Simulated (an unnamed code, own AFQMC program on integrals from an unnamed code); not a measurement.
# PtN₂ (triplet): AFQMC on the coupled-cluster ladder at angle Pt1–N2–N3 = 154.1°, def2-SVP

How near does AFQMC come to the top of the ladder for PtN₂ (triplet)?

Method: def2-SVP, frozen cores; program: unnamed code, Gaussian basis, and an in-house AFQMC program on its integrals; all values are calculated.

The runs, in order: PBE (unrestricted); CCSD(T) on ROHF; r2SCAN (unrestricted); PBE0 (unrestricted); B3LYP (unrestricted); wB97M-V (unrestricted); CCSDT(Q) on ROHF; B2PLYP (unrestricted); Phaseless AFQMC, CISD trial on ROHF; CCSD(T) on UHF; CCSDT(Q) on UHF; Phaseless AFQMC, CISD trial on UHF; Phaseless AFQMC, single-determinant trial on UHF.

3 further runs of the same task are left out: 3 that didn't finish.

## (1) What is computed

The geometry derives from a PBE0/def2-TZVP stationary point (not a proven minimum). One angle is set to the value named; bond lengths are kept. No spin-orbit coupling is included. Elements past krypton take def2 core potentials.

3 atoms, charge 0, spin multiplicity 3.

Atoms are counted from 1 here; the program's logs count them from 0.

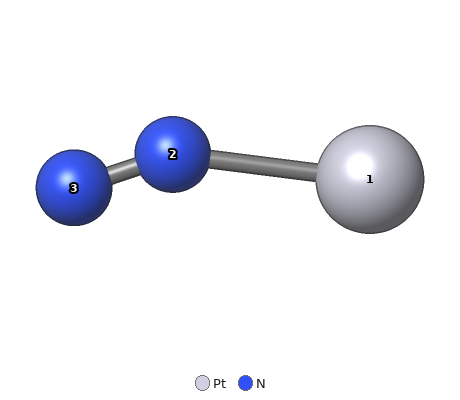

The geometry (platinum light grey, nitrogen blue); atoms are numbered from 1 in the order of the file.

## (2) PBE (unrestricted)

in.yaml

```yaml
crystal:
  periodic: [false, false, false]
  atoms:
    - {symbol: Pt, position_ang: [0.000000, 0.110720, 1.727905]}
    - {symbol: N, position_ang: [0.000000, -0.215178, -0.339273]}
    - {symbol: N, position_ang: [0.000000, 0.104458, -1.388632]}
basis:
  gaussian: {orbitals: def2-SVP}
magnetization: {spin_polarized: true, initial_magnetization: 2}
hamiltonian: {xc: {name: PBE}}
output: {orbitals: {seedname: orbitals}}
```

Command:

```console
$ dft run in.yaml --threads 1 --pin off --events-out ev --progress --plain --max-ram 5632MiB --backend cpu
```

The program printed:

```text
Functional definition: PBE
  name "PBE"
  cite "Perdew, Burke & Ernzerhof, Phys. Rev. Lett. 77, 3865 (1996) doi:10.1103/PhysRevLett.77.3865"
  parent pbe
  parameter kappa = 0.804
  parameter beta = 0.06672455060314922
  exchange = pbe_x(kappa = kappa, mu = beta*pi^2/3)
  correlation = pbe_c(beta = beta)
677 factors; their error is unknown
mean field evaluation 1: about -6218.8015 eV, gradient 2.2e1 eV
mean field evaluation 2: about -6215.4700 eV, gradient 3.3e1 eV
mean field evaluation 4: about -6221.3609 eV, gradient 4.7e0 eV
mean field evaluation 8: about -6221.4551 eV, gradient 4.4e-1 eV
mean field evaluation 16: about -6221.4083 eV, gradient 2.6e-3 eV
mean field evaluation 32: about -6220.7350 eV, gradient 4.4e0 eV
mean field evaluation 64: about -6221.1760 eV, gradient 4.7e0 eV
mean field evaluation 96: about -6215.1963 eV, gradient 2.1e1 eV
mean field evaluation 128: about -6221.2862 eV, gradient 1.4e0 eV
mean field -6221.40827804 eV, -228.6325371961 hartree, gradient 1.8e-5 eV, S^2 2.002833; 10 other end points of the search recorded, 0 dependent functions left out
reference -6221.40831364 eV, -228.6325385044 hartree; 17, 15 occupied and 43, 45 virtual orbitals, 677 factors
Total energy: -6221.40831364 eV, -228.6325385044 hartree
```

Wall time 17 s (1 thread of AMD EPYC 7R13 (Zen 3), shared host); peak memory 1.7 GiB.

From the report: ⟨S²⟩ of the determinant 2.003 (pure triplet: 2.00).

## (3) CCSD(T) on ROHF

in.yaml: that of step 2 with these lines changed.

```diff
@@ -8,4 +8,3 @@
   gaussian: {orbitals: def2-SVP}
-magnetization: {spin_polarized: true, initial_magnetization: 2}
-hamiltonian: {xc: {name: PBE}}
-output: {orbitals: {seedname: orbitals}}
+magnetization: {spin_polarized: false, initial_magnetization: 2}
+correlation: {method: ccsd_t, electrons: outside_noble_gas, hamiltonian_folder: ham}
```

Command:

```console
$ dft run in.yaml --threads 1 --pin off --events-out ev --progress --plain --max-ram 16896MiB --backend cuda --devices 0, --max-vram 18GiB
```

The program printed (excerpt; [...] marks lines left out):

```text
Functional definition: HF
  name "HF"
  cite "Fock, Z. Phys. 61, 126 (1930) doi:10.1007/BF01340294"
  parent pbe
[...]
610 factors; integrals over basis functions are off by at most 9.9e-4 eV
[...]
mean field -6182.92534681 eV, -227.2183155580 hartree, gradient 1.6e-6 eV, S^2 2.000000; 25 other end points of the search recorded, 0 dependent functions left out
[...]
determinant -6182.92534681 eV, -227.2183155580 hartree, with singles and doubles -6197.21312925 eV, -227.7433818778 hartree
determinant -6182.68128138 eV, -227.2093463190 hartree, with singles and doubles -6197.09345140 eV, -227.7389837981 hartree
determinant -6182.68125277 eV, -227.2093452675 hartree, with singles and doubles -6197.09337527 eV, -227.7389810002 hartree
determinant -6182.44747719 eV, -227.2007541734 hartree, with singles and doubles -6196.79997242 eV, -227.7281986446 hartree
[...]
determinant -6182.68128138 eV, -227.2093463190 hartree, with singles and doubles -6197.09645086 eV, -227.7390940262 hartree
determinant -6182.68125277 eV, -227.2093452675 hartree, with singles and doubles -6197.09639063 eV, -227.7390918128 hartree
determinant -6182.44747719 eV, -227.2007541734 hartree, with singles and doubles -6196.80354217 eV, -227.7283298303 hartree
determinant -6182.43239421 eV, -227.2001998841 hartree, with singles and doubles -6196.78681717 eV, -227.7277151982 hartree
[...]
6 core orbitals not correlated: weight in the atoms' cores, before any rotation towards them, 1.000 or more for the frozen orbitals, at most 0.000 for the correlated occupied ones
reference -6182.92534681 eV, -227.2183155580 hartree; 11, 9 occupied and 43, 45 virtual orbitals, 610 factors
second order -14.45687311 eV of doubles, -0.01192891 eV of singles
cycle   1  -14.28868175 eV  change    1.5e-6 eV  update   4.3e-6
perturbative correction -0.51833924 eV, -0.0190486158 hartree
Total energy: -6197.73236781 eV, -227.7624635430 hartree
```

Wall time 33 s (1 × NVIDIA H100 80GB HBM3 with 1 thread of AMD EPYC 7R13 (Zen 3), shared host); peak host memory 1.7 GiB.

From the report: correlation -14.8070 eV; T1 0.020; largest double amplitude 0.07.

This run also writes the integrals to the folder ham.

## (4) r2SCAN (unrestricted)

in.yaml: that of step 3 with these lines changed.

```diff
@@ -8,3 +8,3 @@
   gaussian: {orbitals: def2-SVP}
-magnetization: {spin_polarized: false, initial_magnetization: 2}
-correlation: {method: ccsd_t, electrons: outside_noble_gas, hamiltonian_folder: ham}
+magnetization: {spin_polarized: true, initial_magnetization: 2}
+hamiltonian: {xc: {name: r2SCAN}}
```

Command:

```console
$ dft run in.yaml --threads 1 --pin off --events-out ev --progress --plain --max-ram 5632MiB --backend cpu
```

The program printed (excerpt; [...] marks lines left out):

```text
Functional definition: r2SCAN
  name "r2SCAN"
  cite "Furness, Kaplan, Ning, Perdew & Sun, J. Phys. Chem. Lett. 11, 8208 (2020) doi:10.1021/acs.jpclett.0c02405"
  cite "Furness, Kaplan, Ning, Perdew & Sun, J. Phys. Chem. Lett. 11, 9248 (2020) doi:10.1021/acs.jpclett.0c03077"
  parent r2scan
[...]
677 factors; their error is unknown
[...]
mean field -6223.07584009 eV, -228.6938189711 hartree, gradient 7.6e-6 eV, S^2 2.004782; 8 other end points of the search recorded, 0 dependent functions left out
reference -6223.07585400 eV, -228.6938194823 hartree; 17, 15 occupied and 43, 45 virtual orbitals, 677 factors
Total energy: -6223.07585400 eV, -228.6938194823 hartree
```

It took 30 s on 1 thread of AMD EPYC 7R13 (Zen 3), shared host; peak memory 1.7 GiB.

From the report: ⟨S²⟩ of the determinant 2.005 (pure triplet: 2.00).

## (5) PBE0 (unrestricted)

in.yaml: that of step 4 with these lines changed.

```diff
@@ -9,2 +9,3 @@
 magnetization: {spin_polarized: true, initial_magnetization: 2}
-hamiltonian: {xc: {name: r2SCAN}}
+hamiltonian: {xc: {name: PBE0}}
+output: {orbitals: {seedname: orbitals}}
```

The command is unchanged.

The program printed (excerpt; [...] marks lines left out):

```text
Functional definition: PBE0
  name "PBE0"
  cite "Adamo & Barone, J. Chem. Phys. 110, 6158 (1999) doi:10.1063/1.478522"
  cite "Perdew, Burke & Ernzerhof, Phys. Rev. Lett. 77, 3865 (1996) doi:10.1103/PhysRevLett.77.3865"
  parent pbe
[...]
610 factors; integrals over basis functions are off by at most 9.9e-4 eV
[...]
mean field -6219.73511435 eV, -228.5710495643 hartree, gradient 9.7e-6 eV, S^2 2.003411; 5 other end points of the search recorded, 0 dependent functions left out
reference -6219.73514066 eV, -228.5710505313 hartree; 17, 15 occupied and 43, 45 virtual orbitals, 610 factors
Total energy: -6219.73514066 eV, -228.5710505313 hartree
```

It took 5.5 s on 1 thread of AMD EPYC 7R13 (Zen 3), shared host; peak memory 1.7 GiB.

From the report: ⟨S²⟩ of the determinant 2.003 (pure triplet: 2.00).

## (6) B3LYP (unrestricted)

in.yaml: that of step 5 with these lines changed.

```diff
@@ -9,3 +9,2 @@
 magnetization: {spin_polarized: true, initial_magnetization: 2}
-hamiltonian: {xc: {name: PBE0}}
-output: {orbitals: {seedname: orbitals}}
+hamiltonian: {xc: {name: B3LYP}}
```

Launched as before.

The program printed (excerpt; [...] marks lines left out):

```text
Functional definition: B3LYP
  name "B3LYP"
  cite "Stephens, Devlin, Chabalowski & Frisch, J. Phys. Chem. 98, 11623 (1994) doi:10.1021/j100096a001"
  cite "Becke, Phys. Rev. A 38, 3098 (1988) doi:10.1103/PhysRevA.38.3098"
  cite "Lee, Yang & Parr, Phys. Rev. B 37, 785 (1988) doi:10.1103/PhysRevB.37.785"
  cite "Vosko, Wilk & Nusair, Can. J. Phys. 58, 1200 (1980) doi:10.1139/p80-159"
[...]
610 factors; integrals over basis functions are off by at most 9.9e-4 eV
[...]
mean field -6224.53082901 eV, -228.7472888278 hartree, gradient 3.3e-6 eV, S^2 2.002389; 5 other end points of the search recorded, 0 dependent functions left out
reference -6224.53101764 eV, -228.7472957598 hartree; 17, 15 occupied and 43, 45 virtual orbitals, 610 factors
Total energy: -6224.53101764 eV, -228.7472957598 hartree
```

Run time: 4.2 s. Hardware: 1 thread of AMD EPYC 7R13 (Zen 3), shared host; peak memory 1.7 GiB.

From the report: ⟨S²⟩ of the determinant 2.002 (pure triplet: 2.00).

## (7) wB97M-V (unrestricted)

in.yaml: that of step 6 with these lines changed.

```diff
@@ -9,2 +9,3 @@
 magnetization: {spin_polarized: true, initial_magnetization: 2}
-hamiltonian: {xc: {name: B3LYP}}
+hamiltonian: {xc: {name: wB97M-V}}
+output: {orbitals: {seedname: orbitals}}
```

Same command.

The program printed (excerpt; [...] marks lines left out):

```text
Functional definition: wB97M-V
  name "wB97M-V"
  cite "Mardirossian & Head-Gordon, J. Chem. Phys. 144, 214110 (2016) doi:10.1063/1.4952647"
  cite "Becke, J. Chem. Phys. 107, 8554 (1997) doi:10.1063/1.475007"
  cite "Vydrov & Van Voorhis, J. Chem. Phys. 133, 244103 (2010) doi:10.1063/1.3521275"
  # Of w^i u^j: cxij and so on, Table III.
[...]
  gx(w, u) = 1 - cx + cx01*u + cx10*w
  gss(w, u) = css00 + css04*u^4 + css10*w + css20*w^2 + css43*w^4*u^3
  gos(w, u) = cos00 + cos10*w + (cos20 + cos21*u)*w^2 + (cos60 + cos61*u)*w^6
[...]
      + integral(e_c_pw_mod_opposite_spin*gos(b97_w_opposite, b97_u_opposite)) + vv10(b, c)
610 factors; integrals over basis functions are off by at most 9.9e-4 eV
140 factors; integrals over basis functions are off by at most 2.6e-5 eV
[...]
mean field -6220.01730150 eV, -228.5814197511 hartree, gradient 2.2e-5 eV, S^2 2.002884; 6 other end points of the search recorded, 0 dependent functions left out
reference -6220.01733626 eV, -228.5814210284 hartree; 17, 15 occupied and 43, 45 virtual orbitals, 610 factors
Total energy: -6220.01733626 eV, -228.5814210284 hartree
```

It took 18 s on 1 thread of AMD EPYC 7R13 (Zen 3), shared host; peak memory 1.7 GiB.

From the report: ⟨S²⟩ of the determinant 2.003 (pure triplet: 2.00).

## (8) CCSDT(Q) on ROHF

in.yaml: that of step 7 with these lines changed.

```diff
@@ -8,4 +8,3 @@
   gaussian: {orbitals: def2-SVP}
-magnetization: {spin_polarized: true, initial_magnetization: 2}
-hamiltonian: {xc: {name: wB97M-V}}
-output: {orbitals: {seedname: orbitals}}
+magnetization: {spin_polarized: false, initial_magnetization: 2}
+correlation: {method: ccsdt_q, electrons: outside_noble_gas}
```

Command:

```console
$ dft run in.yaml --threads 1 --pin off --events-out ev --progress --plain --max-ram 16896MiB --backend cuda --devices 0, --max-vram 18GiB
```

The program printed (excerpt; [...] marks lines left out):

```text
Functional definition: HF
  name "HF"
  cite "Fock, Z. Phys. 61, 126 (1930) doi:10.1007/BF01340294"
  parent pbe
[...]
1112 factors; integrals over basis functions are off by at most 1.7e-7 eV
[...]
mean field -6182.92545557 eV, -227.2183195546 hartree, gradient 1.6e-6 eV, S^2 2.000000; 25 other end points of the search recorded, 0 dependent functions left out
[...]
determinant -6182.92545557 eV, -227.2183195546 hartree, with singles and doubles -6197.21324845 eV, -227.7433862587 hartree
determinant -6182.68137693 eV, -227.2093498302 hartree, with singles and doubles -6197.09355810 eV, -227.7389877194 hartree
determinant -6182.68134846 eV, -227.2093487838 hartree, with singles and doubles -6197.09348244 eV, -227.7389849387 hartree
determinant -6182.44757859 eV, -227.2007578998 hartree, with singles and doubles -6196.80008599 eV, -227.7282028181 hartree
[...]
determinant -6182.68134846 eV, -227.2093487838 hartree, with singles and doubles -6197.09649758 eV, -227.7390957430 hartree
determinant -6182.44757859 eV, -227.2007578998 hartree, with singles and doubles -6196.80365596 eV, -227.7283340121 hartree
determinant -6182.43249587 eV, -227.2002036201 hartree, with singles and doubles -6196.78693122 eV, -227.7277193892 hartree
[...]
6 core orbitals not correlated: weight in the atoms' cores, before any rotation towards them, 1.000 or more for the frozen orbitals, at most 0.000 for the correlated occupied ones
reference -6182.92545557 eV, -227.2183195546 hartree; 11, 9 occupied and 43, 45 virtual orbitals, 1112 factors
second order -14.45689340 eV of doubles, -0.01192890 eV of singles
cycle   1  -13.70103129 eV  change    7.7e-1 eV  update   1.3e-1
[...]
cycle  48  -14.80918151 eV  change   -2.0e-7 eV  update   2.2e-6
perturbative correction -0.05807458 eV, -0.0021342014 hartree
Total energy: -6197.79271165 eV, -227.7646811384 hartree
```

Wall time 42 s (1 × NVIDIA H100 80GB HBM3 with 1 thread of AMD EPYC 7R13 (Zen 3), shared host); peak host memory 1.7 GiB.

From the report: correlation -14.8673 eV; T1 0.020; largest double amplitude 0.08.

## (9) B2PLYP (unrestricted)

in.yaml: that of step 8 with these lines changed.

```diff
@@ -8,3 +8,4 @@
   gaussian: {orbitals: def2-SVP}
-magnetization: {spin_polarized: false, initial_magnetization: 2}
-correlation: {method: ccsdt_q, electrons: outside_noble_gas}
+magnetization: {spin_polarized: true, initial_magnetization: 2}
+hamiltonian: {xc: {name: B2PLYP}}
+correlation: {electrons: outside_noble_gas}
```

Command:

```console
$ dft run in.yaml --threads 1 --pin off --events-out ev --progress --plain --max-ram 5632MiB --backend cpu
```

The program printed (excerpt; [...] marks lines left out):

```text
Functional definition: B2PLYP
  name "B2PLYP"
  cite "Grimme, J. Chem. Phys. 124, 034108 (2006) doi:10.1063/1.2148954"
  cite "Becke, Phys. Rev. A 38, 3098 (1988) doi:10.1103/PhysRevA.38.3098"
  cite "Lee, Yang & Parr, Phys. Rev. B 37, 785 (1988) doi:10.1103/PhysRevB.37.785"
[...]
610 factors; integrals over basis functions are off by at most 9.9e-4 eV
[...]
mean field -6209.26078165 eV, -228.1861249376 hartree, gradient 9.8e-7 eV, S^2 2.003899; 6 other end points of the search recorded, 0 dependent functions left out
6 core orbitals not correlated: weight in the atoms' cores, before any rotation towards them, 1.000 or more for the frozen orbitals, at most 0.000 for the correlated occupied ones
reference -6209.26089939 eV, -228.1861292642 hartree; 11, 9 occupied and 43, 45 virtual orbitals, 610 factors
second order -18.05134847 eV of doubles, -0.00000000 eV of singles
Total energy: -6214.13476347 eV, -228.3652404658 hartree
```

It took 8.5 s on 1 thread of AMD EPYC 7R13 (Zen 3), shared host; peak memory 1.7 GiB.

From the report: ⟨S²⟩ of the determinant 2.004 (pure triplet: 2.00).

## (10) Phaseless AFQMC, CISD trial on ROHF

It reads the integrals that the CCSD(T) run on this determinant wrote.

Command:

```console
$ afqmc ham --method phaseless --trial cisd --walkers 4000 --populations 20 --least-time 60 --time-step 0.005 --steps-per-block 50 --equilibration-blocks 40 --max-blocks 4000 --target-error 0.00027 --factor-cut 1e-05 --start spin_pure --seed 1027 --release-times 0.24,0.6,1.2,1.8,2.6 --release-step 0.04 --release-every 4 --taylor-order 6
```

The program printed:

```text
orbitals 54  electrons 11 9  factors 446 of 610
reference energy -227.21831556 Eh
CCSD correlation -0.52509945 Eh in 26 cycles, weight of the determinant in the CISD state 0.8297
energy of the start -227.743413 Eh
 block  time / (1/Eh)  mean weight  energy / Eh
     1     0.250  0.9998  -227.731271
     2     0.500  0.9997  -227.741306
     3     0.750  0.9999  -227.750252
     4     1.000  1.0002  -227.753490
     5     1.250  1.0001  -227.754166
     6     1.500  0.9999  -227.757695
     7     1.750  1.0004  -227.760415
     8     2.000  0.9998  -227.758841
     9     2.250  1.0000  -227.761180
    10     2.500  1.0001  -227.765295
    11     2.750  0.9999  -227.761704
    13     3.250  1.0002  -227.762908
    15     3.750  1.0000  -227.764262
    17     4.250  1.0004  -227.762545
    19     4.750  1.0002  -227.764527
    21     5.250  0.9997  -227.764983
    23     5.750  1.0001  -227.763865
    25     6.250  0.9999  -227.761320
    27     6.750  1.0003  -227.761783
    29     7.250  1.0000  -227.761604
    31     7.750  0.9997  -227.765585
    33     8.250  1.0003  -227.767818
    35     8.750  0.9994  -227.764256
    37     9.250  0.9996  -227.765199
    39     9.750  1.0002  -227.762926
    41    10.250  0.9999  -227.762925
    43    10.750  0.9999  -227.763672
    45    11.250  1.0000  -227.767893
    47    11.750  1.0001  -227.764137
    49    12.250  1.0003  -227.764864
    51    12.750  0.9996  -227.763079
    53    13.250  1.0000  -227.763877
    55    13.750  1.0007  -227.763244
    57    14.250  1.0002  -227.764190
    59    14.750  1.0005  -227.762067
    61    15.250  1.0002  -227.762476
    63    15.750  0.9999  -227.760735
    65    16.250  0.9994  -227.761771
    67    16.750  0.9997  -227.762961
    69    17.250  0.9998  -227.765621
    71    17.750  1.0004  -227.763328
    73    18.250  1.0003  -227.765819
    75    18.750  1.0000  -227.764874
    77    19.250  0.9993  -227.766210
    79    19.750  0.9998  -227.761322
    81    20.250  0.9998  -227.760891
    83    20.750  1.0004  -227.763026
    85    21.250  1.0001  -227.762790
    87    21.750  0.9997  -227.761519
    89    22.250  0.9998  -227.762110
    91    22.750  0.9996  -227.762200
    93    23.250  0.9998  -227.765495
    95    23.750  0.9994  -227.763451
    97    24.250  1.0009  -227.761656
    99    24.750  0.9998  -227.763319
   101    25.250  0.9997  -227.764967
   103    25.750  1.0003  -227.762342
   105    26.250  1.0001  -227.759641
   107    26.750  0.9998  -227.761442
   109    27.250  0.9995  -227.761741
   111    27.750  0.9997  -227.762245
   113    28.250  1.0000  -227.760845
   115    28.750  0.9996  -227.764263
   117    29.250  0.9999  -227.760867
   119    29.750  1.0002  -227.762255
error from the spread of 20 populations
released: time / (1/Eh)  energy / Eh  error  mean overlap
  0.24  -227.763781  0.000291  0.9985
  0.60  -227.764571  0.000373  0.9928
  1.20  -227.763929  0.000419  0.9986
  1.80  -227.764759  0.000622  1.0017
  2.60  -227.765814  0.000909  0.9831
energy -227.763039 +/- 0.000239 Eh
```

Energy -6197.7480 ± 0.0065 eV. Caveats: constraint bias not in the error.

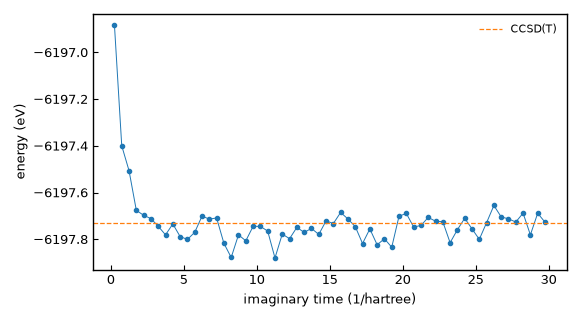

Block energies along the walk.

## (11) CCSD(T) on UHF

in.yaml: that of step 9 with these lines changed.

```diff
@@ -9,3 +9,2 @@
 magnetization: {spin_polarized: true, initial_magnetization: 2}
-hamiltonian: {xc: {name: B2PLYP}}
-correlation: {electrons: outside_noble_gas}
+correlation: {method: ccsd_t, electrons: outside_noble_gas, hamiltonian_folder: ham}
```

Command:

```console
$ dft run in.yaml --threads 1 --pin off --events-out ev --progress --plain --max-ram 16896MiB --backend cuda --devices 0, --max-vram 18GiB
```

The program printed (excerpt; [...] marks lines left out):

```text
Functional definition: HF
  name "HF"
  cite "Fock, Z. Phys. 61, 126 (1930) doi:10.1007/BF01340294"
  parent pbe
[...]
610 factors; integrals over basis functions are off by at most 9.9e-4 eV
[...]
mean field -6182.99952620 eV, -227.2210416003 hartree, gradient 2.6e-6 eV, S^2 2.011626; 23 other end points of the search recorded, 0 dependent functions left out
determinant -6182.99952620 eV, -227.2210416003 hartree, with singles and doubles -6197.25168772 eV, -227.7447988758 hartree
determinant -6182.77644197 eV, -227.2128434059 hartree, with singles and doubles -6197.14175331 eV, -227.7407588606 hartree
determinant -6182.77641563 eV, -227.2128424379 hartree, with singles and doubles -6197.14167567 eV, -227.7407560072 hartree
determinant -6182.54513831 eV, -227.2043431532 hartree, with singles and doubles -6196.84922694 eV, -227.7300087148 hartree
[...]
determinant -6182.77644197 eV, -227.2128434059 hartree, with singles and doubles -6197.14334292 eV, -227.7408172776 hartree
determinant -6182.77641563 eV, -227.2128424379 hartree, with singles and doubles -6197.14328551 eV, -227.7408151680 hartree
determinant -6182.54513831 eV, -227.2043431532 hartree, with singles and doubles -6196.84947810 eV, -227.7300179446 hartree
determinant -6182.52660124 eV, -227.2036619285 hartree, with singles and doubles -6196.83311360 eV, -227.7294165603 hartree
6 core orbitals not correlated: weight in the atoms' cores, before any rotation towards them, 0.999 or more for the frozen orbitals, at most 0.000 for the correlated occupied ones
reference -6182.99952620 eV, -227.2210416003 hartree; 11, 9 occupied and 43, 45 virtual orbitals, 610 factors
second order -14.42445604 eV of doubles, -0.00000000 eV of singles
cycle   1  -14.25309272 eV  change    2.0e-6 eV  update   5.8e-6
perturbative correction -0.51688474 eV, -0.0189951638 hartree
Total energy: -6197.76950366 eV, -227.7638282604 hartree
```

Run time: 34 s. Hardware: 1 × NVIDIA H100 80GB HBM3 with 1 thread of AMD EPYC 7R13 (Zen 3), shared host; peak host memory 1.7 GiB.

From the report: ⟨S²⟩ of the determinant 2.012 (pure triplet: 2.00); correlation -14.7700 eV; T1 0.019; largest double amplitude 0.07.

This run also writes the integrals to the folder ham.

[end of part 1 of 2]
